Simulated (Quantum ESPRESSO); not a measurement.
# CeMg2Si2: energy over the lowest against total spin moment, fitted and tested on a withheld row

System: CeMg2Si2, 1 Ce, 2 Mg and 2 Si in the cell, space group P4/mmm. Cell as run: a = 4.250, b = 4.250, c = 5.765 Å, angles 90.0, 90.0, 90.0°, 5 atoms. From the study “CeMg2Si2: energy against a fixed spin moment”.

Method: PBE; plane waves with SSSP 1.3 efficiency PBE potentials (Quantum ESPRESSO 7.5). Settings shared by all rows: cutoff 680.28 eV, 6×6×6 k-mesh, fermi-dirac occupations, smearing width 0.136 eV. Known weakness: open f shell state may not be lowest. The cell holds one seeded atom, so opposed orders, which may lie lower, cannot form in it. Open 4f shells have many stationary orbital fillings, so the state need not be the lowest, and spin-only moments miss the orbital part. Without a U the 4f states are treated as itinerant, which they seldom are.

Computed values, one withheld:

| total spin moment (μB a cell) | energy over the lowest (meV a cell) |
| --- | --- |
| 0 | 11.28 |
| 0.162 | 9.96 |
| 0.324 | 6.58 |
| 0.486 | 2.64 |
| 0.647 | ? |
| 0.69479 | 0.00 |
| 0.809 | 1.06 |
| 0.971 | 6.79 |
| 1.133 | 18.30 |
| 1.295 | 36.18 |

Q: Fit the rows given and predict the energy over the lowest at total spin moment = 0.647 μB a cell.

**Law.** Time reversal makes the energy at fixed moment even in the moment, so it is expanded as a Landau series in M². In symbols, E = c0 + c2 M² + c4 M⁴ + c6 M⁶, with energy over the lowest in meV a cell.

**Fit.** Least squares on 9 rows gives c0 = 11.0894, c2 = -47.0064, c4 = 54.9814 and c6 = -10.7684.

```csv
total spin moment (μB a cell),computed,fit,computed − fit
0,11.28,11.089,0.191
0.162,9.96,9.893,0.067
0.324,6.58,6.748,-0.168
0.486,2.64,2.912,-0.272
0.69479,0.00,-0.001,0.001
0.809,1.06,0.857,0.203
0.971,6.79,6.620,0.170
1.133,18.30,18.571,-0.271
1.295,36.18,36.100,0.080
```

The fit has a minimum at M = 0.708 μB a cell. Its quadratic term is negative, which makes M = 0 a maximum of the fitted curve.

**Prediction.** At total spin moment = 0.647 μB a cell the law predicts 0.257 meV a cell. The computed value is 0.16 meV a cell, 0.097 below the prediction. The row lies between fitted rows, so this is an interpolation. The miss is smaller than the rms residual of the fit, 0.180.

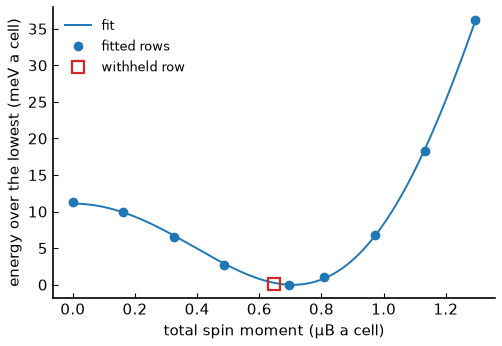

The rows, the fitted law and the withheld row.

Wall times in the study that this comes from, which may hold more runs than are used here (Quantum ESPRESSO, whole script, PBE, spin-polarised, CeMg2Si2, 5 atoms, k-mesh 6×6×6, cutoff 680.3 eV): 10 runs, 2.6 to 3.8 min each, on 2 MPI ranks of Arm Neoverse V2, shared host.

[Logs and program files are shortened in this print: banners, set-up blocks, solver, clock and traceback lines can be left out without a mark of their own.]

[Logs are printed without paths, hosts, clocks, repeated set-up lines and the standing remarks that a program may print on its own settings, such as how far it seeks lower states.]

[Hosts, paths, dates, database ids (printed as entryN), source tags and the programs' standing remarks are cut or masked in the printed files.]

[Where a cell is said to come from a database of computed structures, the database is the Materials Project.]
